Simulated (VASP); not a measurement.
# Neighbours in LaOF, shell by shell

LaOF in the tetragonal space group P4/nmm, a = 4.092 Å and c = 5.855 Å. This is the relaxed structure, by PBE in VASP.

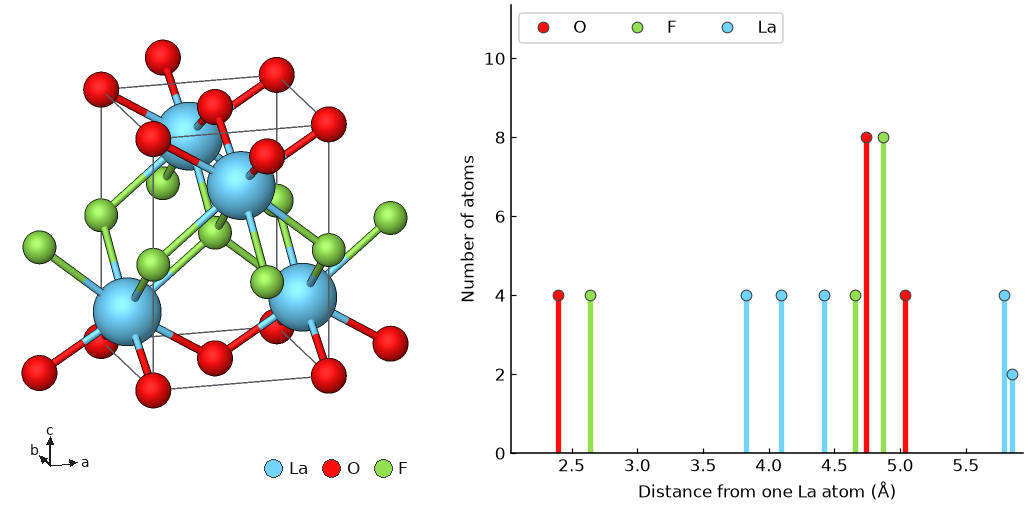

Counting outward from one La, the atoms come in shells: 4 O at 2.40 Å, 4 F at 2.64 Å, 4 La at 3.83 Å and 4 La at 4.09 Å. These are the distances at which a pair distribution function of the crystal peaks. The nearest other La atoms lie 3.83 Å away, 1.60 times as far as the first shell.

| distance (Å) | element | atoms |
| --- | --- | --- |
| 2.400 | O | 4 |
| 2.643 | F | 4 |
| 3.829 | La | 4 |
| 4.092 | La | 4 |
| 4.424 | La | 4 |
| 4.655 | F | 4 |
| 4.744 | O | 8 |
| 4.872 | F | 8 |
| 5.035 | O | 4 |
| 5.787 | La | 4 |
| 5.855 | La | 2 |

Measured cost: 73 s on 2 MPI ranks of Intel Xeon 6975P-C (Granite Rapids), shared host (VASP, cell relaxation, PBE, LaOF, 6 atoms, k-mesh 6×6×4, cutoff 560 eV).
